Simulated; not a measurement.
# How the atoms of SnO vibrate

Romarchite (SnO), tetragonal, space group P4/nmm (No. 129), with a = 3.837 Å and c = 4.760 Å. Drawn are two of the zone-centre modes. The arrows give direction and relative size of each atom's displacement. Modes computed with PBE+D3(BJ) by linear response (a plane-wave cutoff of 420 eV and 12 × 12 × 10 k-points), at the computed lattice constants.

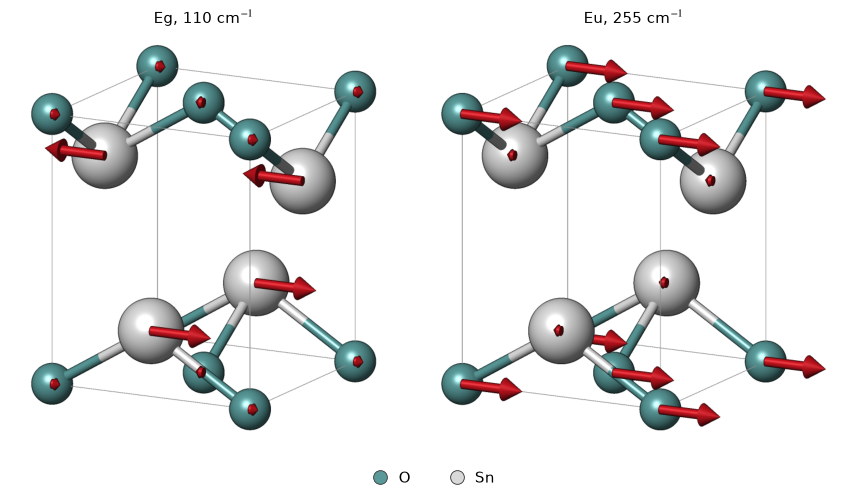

- The Eg mode at 110 cm⁻¹ is twofold, so the motion can also point elsewhere; in it Sn has 100 % of the kinetic energy.
- The Eu mode at 255 cm⁻¹ is twofold, so the motion can also point elsewhere; in it O has 88 % of the kinetic energy.

Cost of the run (DFPT phonons, PBE+D3(BJ), SnO, 4 atoms, k-mesh 12×12×10, cutoff 420 eV): 36 s of wall time on 8 threads of Arm Neoverse V1, shared host.
